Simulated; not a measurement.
**CH6AlSi radical: a spread of methods and bases**

Aim: run CH6AlSi radical under a spread of inputs, and see what each costs and gives.

The runs use an electronic-structure code, Gaussian basis; the settings change from run to run.

### Step 1. The geometry

An earlier PBE0-D4 in a triple-zeta def2 set relaxation fixed the geometry.

SMILES `[CH3][Al][SiH3]`, 9 atoms, charge 0, spin multiplicity 2.

Atoms are counted from 1 here; the program's logs count them from 0.

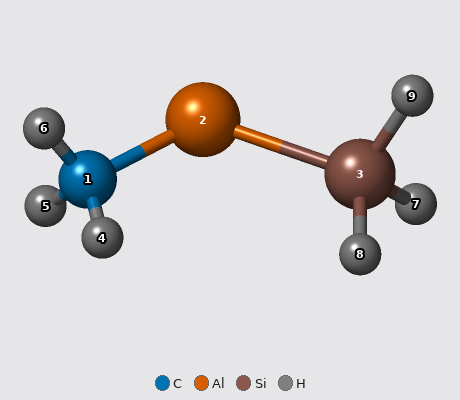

The structure; carbon blue, aluminium orange, silicon brown, hydrogen grey; atoms are numbered from 1 in the order of the file.

### Step 2. r2SCAN0/ANO-RCC-VTZP

Set apart from the defaults: restricted open-shell orbitals, density fitting with cc-pVTZ-jkfit, a point charge of 0.50 e beside it, D3(BJ) with three-body dispersion, high accuracy.

The input, in.yaml:

```yaml
crystal:
  periodic: [false, false, false]
  atoms:
    - {symbol: C, position_ang: [-0.873300, 1.319152, -1.164922]}
    - {symbol: Al, position_ang: [0.630214, 0.945270, 0.050011]}
    - {symbol: Si, position_ang: [0.892743, -1.273181, 1.137719]}
    - {symbol: H, position_ang: [-1.524055, 0.450068, -1.295566]}
    - {symbol: H, position_ang: [-0.508084, 1.627486, -2.149866]}
    - {symbol: H, position_ang: [-1.478921, 2.147445, -0.782556]}
    - {symbol: H, position_ang: [2.206783, -1.870282, 0.757559]}
    - {symbol: H, position_ang: [-0.162687, -2.278702, 0.809058]}
    - {symbol: H, position_ang: [0.905806, -1.113455, 2.621563]}
basis:
  gaussian: {orbitals: ANO-RCC-VTZP, fitting: {mean_field: cc-pVTZ-jkfit}, point_charges: [{charge: 0.50, position_ang: [7.182, -0.417, -0.200]}]}
magnetization: {spin_polarized: false, initial_magnetization: 1}
hamiltonian: {xc: {name: r2SCAN0}, dispersion: d3bjatm}
accuracy: high
```

Run with:

```sh
$ dft run in.yaml --threads 2 --pin off --events-out ev --progress --plain --max-ram 32768MiB --backend cpu
```

Standard output:

```text
Functional definition: r2SCAN0
  name "r2SCAN0"
  cite "Bursch, Neugebauer, Ehlert & Grimme, J. Chem. Phys. 156, 134105 (2022) doi:10.1063/5.0086040"
  cite "Furness, Kaplan, Ning, Perdew & Sun, J. Phys. Chem. Lett. 11, 8208 (2020) doi:10.1021/acs.jpclett.0c02405"
  cite "Furness, Kaplan, Ning, Perdew & Sun, J. Phys. Chem. Lett. 11, 9248 (2020) doi:10.1021/acs.jpclett.0c03077"
  parent r2scan
  parameter a = 0.25
  parameter k0 = 0.174
  parameter k1 = 0.065
  parameter a1 = 4.9479
  exchange = (1 - a)*r2scan_x(k0 = k0, k1 = k1, a1 = a1) + a*exact_x
  correlation = r2scan_c
501 factors; integrals over basis functions are off by at most 1.2e0 eV
mean field evaluation 1: about -15629.2562 eV, gradient 5.0e1 eV
mean field evaluation 2: about -15629.2560 eV, gradient 5.0e1 eV
mean field evaluation 4: about -15635.2547 eV, gradient 9.4e0 eV
mean field evaluation 8: about -15635.5824 eV, gradient 1.8e-1 eV
mean field evaluation 16: about -15635.5825 eV, gradient 3.6e-5 eV
mean field -15635.58250891 eV, -574.5970590239 hartree, gradient 9.2e-8 eV, S^2 0.750000; 0 other end points of the search recorded, 0 dependent functions left out
reference -15635.58251597 eV, -574.5970592833 hartree; 20, 19 occupied and 162, 163 virtual orbitals, 501 factors
Total energy: -15635.63847584 eV, -574.5991157709 hartree
Relativity: scalar
```

It took 20 s on 2 threads of AMD EPYC 7R13, shared host; peak memory 0.62 GiB.

### Step 3. B3LYP5/cc-pVTZ-DK

Options: multiplicity 4.

in.yaml: that of step 2 with these lines changed.

```diff
@@ -13,5 +13,4 @@
 basis:
-  gaussian: {orbitals: ANO-RCC-VTZP, fitting: {mean_field: cc-pVTZ-jkfit}, point_charges: [{charge: 0.50, position_ang: [7.182, -0.417, -0.200]}]}
-magnetization: {spin_polarized: false, initial_magnetization: 1}
-hamiltonian: {xc: {name: r2SCAN0}, dispersion: d3bjatm}
-accuracy: high
+  gaussian: {orbitals: cc-pVTZ-DK}
+magnetization: {spin_polarized: true, initial_magnetization: 3}
+hamiltonian: {xc: {name: B3LYP5}}
```

The command is unchanged.

Standard output:

```text
Functional definition: B3LYP5
  name "B3LYP5"
  cite "Stephens, Devlin, Chabalowski & Frisch, J. Phys. Chem. 98, 11623 (1994) doi:10.1021/j100096a001"
  cite "Becke, Phys. Rev. A 38, 3098 (1988) doi:10.1103/PhysRevA.38.3098"
  cite "Lee, Yang & Parr, Phys. Rev. B 37, 785 (1988) doi:10.1103/PhysRevB.37.785"
  cite "Vosko, Wilk & Nusair, Can. J. Phys. 58, 1200 (1980) doi:10.1139/p80-159"
  parameter a0 = 0.2
  parameter ax = 0.72
  parameter ac = 0.81
  exchange = (1 - a0 - ax)*slater_x + ax*b88_x + a0*exact_x
  correlation = (1 - ac)*vwn5_c + ac*lyp_c
1094 factors; their error is unknown
mean field evaluation 1: about -15624.1421 eV, gradient 3.9e1 eV
mean field evaluation 2: about -15611.0480 eV, gradient 5.4e1 eV
mean field evaluation 4: about -15631.5405 eV, gradient 4.9e0 eV
mean field evaluation 8: about -15631.7444 eV, gradient 8.0e-2 eV
mean field evaluation 16: about -15631.8004 eV, gradient 1.7e-4 eV
mean field -15631.80039466 eV, -574.4580688890 hartree, gradient 4.8e-5 eV, S^2 3.754266; 0 other end points of the search recorded, 0 dependent functions left out
reference -15631.80066653 eV, -574.4580788799 hartree; 21, 18 occupied and 161, 164 virtual orbitals, 1094 factors
Total energy: -15631.80066653 eV, -574.4580788799 hartree
Relativity: scalar
```

Run time: 3.8 s. Hardware: 2 threads of AMD EPYC 7R13, shared host.

⟨S²⟩ 3.754.

### Step 4. wB97X-V/STO-3G

Set apart from the defaults: multiplicity 4, coordinates scaled by 1.25, finite nuclei.

The input, in.yaml:

```yaml
crystal:
  periodic: [false, false, false]
  atoms:
    - {symbol: C, position_ang: [-1.091625, 1.648940, -1.456152]}
    - {symbol: Al, position_ang: [0.787768, 1.181588, 0.062514]}
    - {symbol: Si, position_ang: [1.115929, -1.591477, 1.422149]}
    - {symbol: H, position_ang: [-1.905068, 0.562584, -1.619457]}
    - {symbol: H, position_ang: [-0.635105, 2.034358, -2.687332]}
    - {symbol: H, position_ang: [-1.848652, 2.684306, -0.978195]}
    - {symbol: H, position_ang: [2.758478, -2.337853, 0.946949]}
    - {symbol: H, position_ang: [-0.203359, -2.848378, 1.011322]}
    - {symbol: H, position_ang: [1.132257, -1.391818, 3.276954]}
basis:
  gaussian: {orbitals: STO-3G, nuclear_model: gaussian}
magnetization: {spin_polarized: true, initial_magnetization: 3}
hamiltonian: {xc: {name: wB97X-V}}
output: {forces: true}
```

The command is unchanged.

Standard output:

```text
Functional definition: wB97X-V
  name "wB97X-V"
  cite "Mardirossian & Head-Gordon, Phys. Chem. Chem. Phys. 16, 9904 (2014) doi:10.1039/C3CP54374A"
  cite "Becke, J. Chem. Phys. 107, 8554 (1997) doi:10.1063/1.475007"
  cite "Vydrov & Van Voorhis, J. Chem. Phys. 133, 244103 (2010) doi:10.1063/1.3521275"
  parameter omega = 0.3/bohr
  parameter cx = 0.167
  parameter cx1 = 0.603
  parameter cx2 = 1.194
  parameter css0 = 0.556
  parameter css1 = -0.257
  parameter cos0 = 1.219
  parameter cos1 = -1.850
  parameter b = 6.0
  parameter c = 0.01
  exchange = spin_sum(e_x_unif_sr(omega)*poly(b97_u_x, 1 - cx, cx1, cx2)) + cx*exact_x_sr(omega) + exact_x_lr(omega)
  correlation = spin_sum(e_c_pw_same_spin*poly(b97_u_same, css0, css1))
      + integral(e_c_pw_opposite_spin*poly(b97_u_opposite, cos0, cos1)) + vv10(b, c)
330 factors; integrals over basis functions are off by at most 5.9e-5 eV
166 factors; integrals over basis functions are off by at most 2.8e-6 eV
mean field evaluation 1: about -15401.8434 eV, gradient 1.4e1 eV
mean field evaluation 2: about -15404.1887 eV, gradient 1.4e1 eV
mean field evaluation 4: about -15406.9555 eV, gradient 1.8e0 eV
mean field evaluation 8: about -15406.9039 eV, gradient 1.1e-1 eV
mean field evaluation 16: about -15406.9045 eV, gradient 1.2e-3 eV
mean field -15406.90454499 eV, -566.1932988534 hartree, gradient 1.2e-5 eV, S^2 3.766478; 2 other end points of the search recorded, 0 dependent functions left out
the calculation of the forces begins
reference -15406.90454383 eV, -566.1932988108 hartree; 21, 18 occupied and 8, 11 virtual orbitals, 330 factors
Total energy: -15406.90454383 eV, -566.1932988108 hartree
Atom 0 at    -1.091625     1.648940    -1.456152 Å, force    -3.077557     0.978543    -2.530532 eV/Å
Atom 1 at     0.787768     1.181588     0.062514 Å, force    -1.487472     0.082354    -1.089846 eV/Å
Atom 2 at     1.115929    -1.591477     1.422149 Å, force     0.673632    -4.171228     2.160076 eV/Å
Atom 3 at    -1.905068     0.562584    -1.619457 Å, force     3.418967     4.505163     0.706201 eV/Å
Atom 4 at    -0.635105     2.034358    -2.687332 Å, force    -1.832132    -1.672396     5.090350 eV/Å
Atom 5 at    -1.848652     2.684306    -0.978195 Å, force     3.122716    -4.325118    -1.898038 eV/Å
Atom 6 at     2.758478    -2.337853     0.946949 Å, force    -4.276809     1.908860     1.270394 eV/Å
Atom 7 at    -0.203359    -2.848378     1.011322 Å, force     3.485426     3.257264     1.111428 eV/Å
Atom 8 at     1.132257    -1.391818     3.276954 Å, force    -0.026771    -0.563442    -4.820032 eV/Å
Dipole moment:     0.164664     0.143173     0.058594 e Å
```

It took 3.6 s on 2 threads of AMD EPYC 7R13, shared host.

Largest force 5.700 eV/Å, dipole 1.09 D, ⟨S²⟩ 3.766.

### Step 5. B97M-V/ANO-RCC-VTZP

Set apart from the defaults: restricted open-shell orbitals, atoms shaken by 0.08 Å, high accuracy.

The input, in.yaml:

```yaml
crystal:
  periodic: [false, false, false]
  atoms:
    - {symbol: C, position_ang: [-0.800224, 1.206735, -1.246616]}
    - {symbol: Al, position_ang: [0.611341, 0.940253, 0.145711]}
    - {symbol: Si, position_ang: [0.939743, -1.226511, 1.243081]}
    - {symbol: H, position_ang: [-1.456865, 0.505823, -1.174693]}
    - {symbol: H, position_ang: [-0.496618, 1.701875, -2.173468]}
    - {symbol: H, position_ang: [-1.586374, 2.157152, -0.624040]}
    - {symbol: H, position_ang: [2.330663, -1.764683, 0.709199]}
    - {symbol: H, position_ang: [-0.202266, -2.095975, 0.734503]}
    - {symbol: H, position_ang: [0.893658, -1.165959, 2.701720]}
basis:
  gaussian: {orbitals: ANO-RCC-VTZP}
magnetization: {spin_polarized: false, initial_magnetization: 1}
hamiltonian: {xc: {name: B97M-V}}
accuracy: high
```

The command is unchanged.

Standard output:

```text
Functional definition: B97M-V
  name "B97M-V"
  cite "Mardirossian & Head-Gordon, J. Chem. Phys. 142, 074111 (2015) doi:10.1063/1.4907719"
  cite "Becke, J. Chem. Phys. 107, 8554 (1997) doi:10.1063/1.475007"
  cite "Vydrov & Van Voorhis, J. Chem. Phys. 133, 244103 (2010) doi:10.1063/1.3521275"
  # Of w^i u^j: cxij and so on, Table III.
  parameter cx00 = 1.000
  parameter cx01 = 1.308
  parameter cx02 = 1.901
  parameter cx10 = 0.416
  parameter cx11 = 3.070
  parameter css00 = 1.000
  parameter css02 = -1.855
  parameter css10 = -5.668
  parameter css32 = -20.497
  parameter css42 = -20.364
  parameter cos00 = 1.000
  parameter cos01 = 1.573
  parameter cos03 = -6.298
  parameter cos10 = 2.535
  parameter cos32 = -6.427
  parameter b = 6.0
  parameter c = 0.01
  gx(w, u) = cx00 + cx01*u + cx02*u^2 + (cx10 + cx11*u)*w
  gss(w, u) = css00 + css02*u^2 + css10*w + (css32*w^3 + css42*w^4)*u^2
  gos(w, u) = cos00 + cos01*u + cos03*u^3 + cos10*w + cos32*w^3*u^2
  exchange = spin_sum(e_x_unif_s*gx(b97_w, b97_u_x))
  correlation = spin_sum(e_c_pw_mod_same_spin*gss(b97_w, b97_u_same))
      + integral(e_c_pw_mod_opposite_spin*gos(b97_w_opposite, b97_u_opposite)) + vv10(b, c)
3430 factors; integrals over basis functions are off by at most 3.4e-9 eV
mean field evaluation 1: about -15624.0611 eV, gradient 5.7e1 eV
mean field evaluation 2: about -15624.0618 eV, gradient 5.7e1 eV
mean field evaluation 4: about -15631.5462 eV, gradient 1.8e1 eV
mean field evaluation 8: about -15632.8660 eV, gradient 6.3e-1 eV
mean field evaluation 16: about -15632.8671 eV, gradient 6.8e-4 eV
mean field evaluation 32: about -15622.5508 eV, gradient 3.7e1 eV
mean field -15632.86712104 eV, -574.4972703603 hartree, gradient 5.3e-8 eV, S^2 0.750000; 1 other end points of the search recorded, 0 dependent functions left out
reference -15632.86713455 eV, -574.4972708566 hartree; 20, 19 occupied and 162, 163 virtual orbitals, 3430 factors
Total energy: -15632.86713455 eV, -574.4972708566 hartree
Relativity: scalar
```

Run time: 1.9 min. Hardware: 2 threads of AMD EPYC 7R13, shared host; peak memory 1.9 GiB.

### Step 6. wB97X/def2-mTZVP

The input, in.yaml:

```yaml
crystal:
  periodic: [false, false, false]
  atoms:
    - {symbol: C, position_ang: [-0.873300, 1.319152, -1.164922]}
    - {symbol: Al, position_ang: [0.630214, 0.945270, 0.050011]}
    - {symbol: Si, position_ang: [0.892743, -1.273181, 1.137719]}
    - {symbol: H, position_ang: [-1.524055, 0.450068, -1.295566]}
    - {symbol: H, position_ang: [-0.508084, 1.627486, -2.149866]}
    - {symbol: H, position_ang: [-1.478921, 2.147445, -0.782556]}
    - {symbol: H, position_ang: [2.206783, -1.870282, 0.757559]}
    - {symbol: H, position_ang: [-0.162687, -2.278702, 0.809058]}
    - {symbol: H, position_ang: [0.905806, -1.113455, 2.621563]}
basis:
  gaussian: {orbitals: def2-mTZVP}
magnetization: {spin_polarized: true, initial_magnetization: 1}
hamiltonian: {xc: {name: wB97X}}
```

The command is unchanged.

Standard output:

```text
Functional definition: wB97X
  name "wB97X"
  cite "Chai & Head-Gordon, J. Chem. Phys. 128, 084106 (2008) doi:10.1063/1.2834918"
  cite "Becke, J. Chem. Phys. 107, 8554 (1997) doi:10.1063/1.475007"
  parameter omega = 0.3/bohr
  parameter cx = 0.157706
  parameter cx1 = 0.726479
  parameter cx2 = 1.04760
  parameter cx3 = -5.70635
  parameter cx4 = 13.2794
  parameter css1 = -4.33879
  parameter css2 = 18.2308
  parameter css3 = -31.7430
  parameter css4 = 17.2901
  parameter cos1 = 2.37031
  parameter cos2 = -11.3995
  parameter cos3 = 6.58405
  parameter cos4 = -3.78132
  # The coefficients of nought are those of the uniform gas.
  exchange = spin_sum(e_x_unif_sr(omega)*poly(b97_u_x, 1 - cx, cx1, cx2, cx3, cx4)) + cx*exact_x_sr(omega)
      + exact_x_lr(omega)
  correlation = spin_sum(e_c_pw_same_spin*poly(b97_u_same, 1, css1, css2, css3, css4))
      + integral(e_c_pw_opposite_spin*poly(b97_u_opposite, 1, cos1, cos2, cos3, cos4))
768 factors; integrals over basis functions are off by at most 1.1e-3 eV
272 factors; integrals over basis functions are off by at most 7.1e-6 eV
mean field evaluation 1: about -15603.5916 eV, gradient 2.8e1 eV
mean field evaluation 2: about -15605.2661 eV, gradient 2.2e1 eV
mean field evaluation 4: about -15607.6549 eV, gradient 5.8e-1 eV
mean field evaluation 8: about -15607.7085 eV, gradient 1.1e-1 eV
mean field evaluation 16: about -15607.7089 eV, gradient 5.4e-4 eV
mean field -15607.70893215 eV, -573.5727239713 hartree, gradient 5.3e-5 eV, S^2 0.752794; 0 other end points of the search recorded, 0 dependent functions left out
reference -15607.70890085 eV, -573.5727228213 hartree; 20, 19 occupied and 61, 62 virtual orbitals, 768 factors
Total energy: -15607.70890085 eV, -573.5727228213 hartree
```

It took 4.5 s on 2 threads of AMD EPYC 7R13, shared host.

⟨S²⟩ 0.753.

### Step 7. BLYP/aug-pcseg-2

This run has restricted open-shell orbitals, atoms shaken by 0.08 Å, a grid of angular degree 11, the search for lower states set to light.

The input, in.yaml:

```yaml
crystal:
  periodic: [false, false, false]
  atoms:
    - {symbol: C, position_ang: [-1.052452, 1.397935, -1.228692]}
    - {symbol: Al, position_ang: [0.552889, 0.875149, -0.007958]}
    - {symbol: Si, position_ang: [0.843475, -1.059375, 1.103119]}
    - {symbol: H, position_ang: [-1.535271, 0.459090, -1.208956]}
    - {symbol: H, position_ang: [-0.496905, 1.557676, -1.969083]}
    - {symbol: H, position_ang: [-1.400845, 2.109507, -0.653190]}
    - {symbol: H, position_ang: [2.222160, -1.894154, 0.688017]}
    - {symbol: H, position_ang: [-0.135763, -2.252654, 0.880839]}
    - {symbol: H, position_ang: [1.002893, -1.103489, 2.707382]}
basis:
  gaussian: {orbitals: aug-pcseg-2, final_grid: {core_spheres: 5, valence_spheres: 4, degree: 11}}
magnetization: {spin_polarized: false, initial_magnetization: 1}
hamiltonian: {xc: {name: BLYP}}
scf: {lower_state_search: light}
output: {forces: true}
```

Run with:

```sh
$ dft run in.yaml --threads 2 --pin off --events-out ev --progress --plain --max-ram 32768MiB --backend cuda --devices 0, --max-vram 18GiB
```

Standard output:

```text
Functional definition: BLYP
  name "BLYP"
  cite "Becke, Phys. Rev. A 38, 3098 (1988) doi:10.1103/PhysRevA.38.3098"
  cite "Lee, Yang & Parr, Phys. Rev. B 37, 785 (1988) doi:10.1103/PhysRevB.37.785"
  parameter beta = 0.0042
  parameter a = 0.04918
  parameter b = 0.132
  parameter c = 0.2533
  parameter d = 0.349
  exchange = b88_x(beta = beta)
  correlation = lyp_c(a = a, b = b, c = c, d = d)
1218 factors; their error is unknown
mean field evaluation 1: about -15590.2804 eV, gradient 8.1e1 eV
mean field evaluation 2: about -15532.4395 eV, gradient 1.2e2 eV
mean field evaluation 4: about -15605.6386 eV, gradient 1.6e1 eV
mean field evaluation 8: about -15606.6950 eV, gradient 1.0e-1 eV
mean field evaluation 16: about -15606.6811 eV, gradient 5.5e-4 eV
mean field evaluation 32: about -15567.0757 eV, gradient 4.7e1 eV
mean field -15606.68110981 eV, -573.5349521972 hartree, gradient 4.0e-5 eV, S^2 0.750000; 1 other end points of the search recorded, 0 dependent functions left out
the calculation of the forces begins
reference -15606.68164939 eV, -573.5349720264 hartree; 20, 19 occupied and 264, 265 virtual orbitals, 1218 factors
Total energy: -15606.68164939 eV, -573.5349720264 hartree
Atom 0 at    -1.052452     1.397935    -1.228692 Å, force    -0.584621    -4.867682     4.406072 eV/Å
Atom 1 at     0.552889     0.875149    -0.007958 Å, force    -0.156204     2.395839    -1.125678 eV/Å
Atom 2 at     0.843475    -1.059375     1.103119 Å, force     1.487041    -4.630326     2.279498 eV/Å
Atom 3 at    -1.535271     0.459090    -1.208956 Å, force    -1.177984    -0.859936    -0.320310 eV/Å
Atom 4 at    -0.496905     1.557676    -1.969083 Å, force     3.857655     1.849074    -6.432499 eV/Å
Atom 5 at    -1.400845     2.109507    -0.653190 Å, force    -2.138529     3.783171     2.270586 eV/Å
Atom 6 at     2.222160    -1.894154     0.688017 Å, force    -1.316235     1.214619     0.260887 eV/Å
Atom 7 at    -0.135763    -2.252654     0.880839 Å, force     0.200618     0.705238     0.014721 eV/Å
Atom 8 at     1.002893    -1.103489     2.707382 Å, force    -0.171741     0.410003    -1.353276 eV/Å
Dipole moment:    -0.119810     0.252229    -0.128752 e Å
```

It took 8.5 s on 1 × H100 (card shared with other runs) with 2 threads of AMD EPYC 7R13, shared host; peak host memory 0.83 GiB.

Largest force 7.725 eV/Å, dipole 1.48 D.

### Step 8. wPBEh/aug-cc-pVDZ

The input, in.yaml:

```yaml
crystal:
  periodic: [false, false, false]
  atoms:
    - {symbol: C, position_ang: [-0.873300, 1.319152, -1.164922]}
    - {symbol: Al, position_ang: [0.630214, 0.945270, 0.050011]}
    - {symbol: Si, position_ang: [0.892743, -1.273181, 1.137719]}
    - {symbol: H, position_ang: [-1.524055, 0.450068, -1.295566]}
    - {symbol: H, position_ang: [-0.508084, 1.627486, -2.149866]}
    - {symbol: H, position_ang: [-1.478921, 2.147445, -0.782556]}
    - {symbol: H, position_ang: [2.206783, -1.870282, 0.757559]}
    - {symbol: H, position_ang: [-0.162687, -2.278702, 0.809058]}
    - {symbol: H, position_ang: [0.905806, -1.113455, 2.621563]}
basis:
  gaussian: {orbitals: aug-cc-pVDZ}
magnetization: {spin_polarized: true, initial_magnetization: 1}
hamiltonian: {xc: {name: wPBEh}}
```

Run with:

```sh
$ dft run in.yaml --threads 2 --pin off --events-out ev --progress --plain --max-ram 32768MiB --backend cpu
```

Standard output:

```text
Functional definition: wPBEh
  name "wPBEh"
  cite "Heyd, Scuseria & Ernzerhof, J. Chem. Phys. 118, 8207 (2003) doi:10.1063/1.1564060"
  cite "Krukau, Vydrov, Izmaylov & Scuseria, J. Chem. Phys. 125, 224106 (2006) doi:10.1063/1.2404663"
  cite "Heyd & Scuseria, J. Chem. Phys. 120, 7274 (2004) doi:10.1063/1.1668634"
  cite "Ernzerhof & Perdew, J. Chem. Phys. 109, 3313 (1998) doi:10.1063/1.476928"
  cite "Perdew, Burke & Ernzerhof, Phys. Rev. Lett. 77, 3865 (1996) doi:10.1103/PhysRevLett.77.3865"
  parent pbe
  parameter a = 0.25
  parameter omega = 0.11/bohr
  exchange = wpbe_x - a*pbe_x_sr(omega) + a*exact_x_sr(omega)
  correlation = pbe_c
1312 factors; their error is unknown
228 factors; integrals over basis functions are off by at most 1.3e-6 eV
mean field evaluation 1: about -15592.2192 eV, gradient 4.1e1 eV
mean field evaluation 2: about -15581.3749 eV, gradient 5.3e1 eV
mean field evaluation 4: about -15600.9994 eV, gradient 2.8e0 eV
mean field evaluation 8: about -15601.0697 eV, gradient 2.6e-2 eV
mean field evaluation 16: about -15601.1639 eV, gradient 4.2e-5 eV
mean field -15601.16393885 eV, -573.3321999041 hartree, gradient 8.6e-6 eV, S^2 0.752754; 0 other end points of the search recorded, 0 dependent functions left out
reference -15601.16404275 eV, -573.3322037222 hartree; 20, 19 occupied and 111, 112 virtual orbitals, 1312 factors
Total energy: -15601.16404275 eV, -573.3322037222 hartree
```

It took 4.2 s on 2 threads of AMD EPYC 7R13, shared host.

⟨S²⟩ 0.753.

[end of part 1 of 2]
